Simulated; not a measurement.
## Glassy Al2O3 (180 atoms): a reference run and its variants

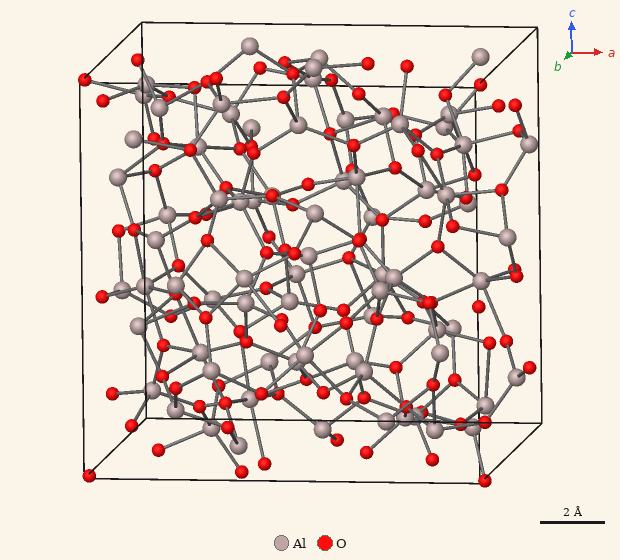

The cell (aluminium light grey, oxygen red). Bonds to atoms that aren't drawn are left out. Some periodic images of atoms are drawn too.

Density of this cell: 3.05 g/cm³. The cell holds 180 atoms: 72 Al and 108 O. Its edges and angles: a = 12.596 Å, b = 12.596 Å, c = 12.596 Å, α = 90.0°, β = 90.0°, γ = 90.0°. 180 atoms (72 Al, 108 O) placed at random at 3.05 g/cm³, melted at 4500 K for 20 ps at fixed volume with the Morse and Coulomb pair potential with partial charges (Pedone, Malavasi, Menziani, Cormack and Segre, J. Phys. Chem. B 110, 11780 (2006)). Quenched from 4500 K to 300 K at 20 K/ps and fixed volume, held 5 ps. The starting density is a measured one.

Geometry: as built.

Reference run: Kohn-Sham DFT, PBE, PAW (set soft_1), plane waves, cutoff 420 eV, k-mesh 2×2×2, fixed occupations.

* r.m.s. force component: 0.9646 eV/Å
* pressure: 4.456 GPa
* gap (highest filled to lowest empty level): 2.902 eV
* SCF cycles: 13
* time: 6.3 s on 1 × NVIDIA GB200 with 32 threads of Arm Neoverse V2, shared host

**Question.** The cell is repeated and solved at Γ. How do error, time and memory go?
- plane waves, 180 atoms (1×1×1)
- support functions, 180 atoms (1×1×1)
- plane waves, 1440 atoms (2×2×2)
- support functions, 1440 atoms (2×2×2)
- truncated density matrix, 1440 atoms (2×2×2)

Differences are against the typed cell on a 2×2×2 mesh, which samples like Γ on 1440 atoms (r.m.s. force component 0.965 eV/Å, gap 2.90 eV). Every repeated cell is solved at Γ, and forces are averaged over the copies of each atom. Hardware: 1 × NVIDIA GB200 with 32 threads of Arm Neoverse V2, shared host.

| atoms | repeats | basis | Δ force, r.m.s. (meV/Å) | Δ energy (meV/atom) | less plane waves of the same size (meV/atom) | gap (eV) | spread among copies (meV/Å) | SCF cycles | time | host memory (GiB) | planned on the GPU (GiB) |
| --- | --- | --- | --- | --- | --- | --- | --- | --- | --- | --- | --- |
| 180 | 1×1×1 | plane waves | 1.42 | 0.428 | - | 2.90 | - | 13 | 1.6 s | 1.1 | 5.8 |
| 180 | 1×1×1 | support functions | 1.58 | -2.28 | -2.7 | 2.90 | - | 13 | 3.9 s | 0.97 | 4.9 |
| 1440 | 2×2×2 | plane waves | 0.004 | 0 | - | 2.90 | 0 | 14 | 2.9 min | 3.7 | 78 |
| 1440 | 2×2×2 | support functions | 0.624 | -2.74 | -2.7 | 2.90 | 0.025 | 16 | 23 s | 3.4 | 28 |
| 1440 | 2×2×2 | truncated density matrix | 0.599 | -2.74 | -2.7 | - | 0.011 | 22 | 22 s | 3.4 | 29 |

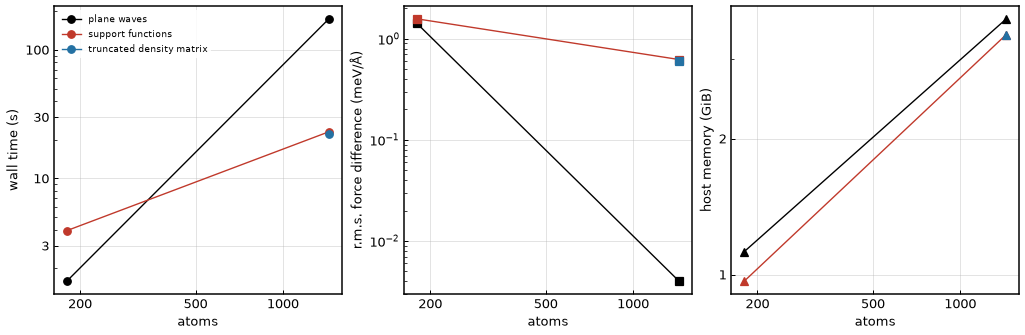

Time, error and memory against the number of atoms.

Repeating the cell at Γ samples more k-points: in plane waves the energy difference from the dense mesh goes from 0.428 meV/atom at 180 atoms to 0 at 1440, and the force difference from 1.4 to 0.004 meV/Å; the gap stays at 2.90 eV. With plane waves, the time grows as the 2.3 power of the atom count between the two largest sizes, 180 and 1440 atoms. With support functions, the time grows as the 0.9 power of the atom count between the two largest sizes, 180 and 1440 atoms. The smaller run is short enough for fixed overheads to flatten this slope. At 1440 atoms truncation (run in mixed precision) changes the energy by +0.0022 meV/atom and takes 0.97 times the time of the full density matrix. At equal size the support functions lie 2.7 meV/atom below plane waves, likely because their grid holds more waves than 420 eV; no run tests this. Support functions take 2.5 times the time of plane waves at 180 atoms and 0.13 times at 1440, so the crossover lies within the series. The truncated run is already faster than plane waves at 1440 atoms (0.13 times their time). Each time is a single run, so ratios and crossover are rough. At the largest size the support functions' forces differ from the reference by 0.065 % of the r.m.s. force, where they sample the same k-points. In some support-function runs the search for missed states was left out or partial.

[Hosts, paths, dates, database ids (printed as entryN), source tags and the programs' standing remarks are cut or masked in the printed files.]
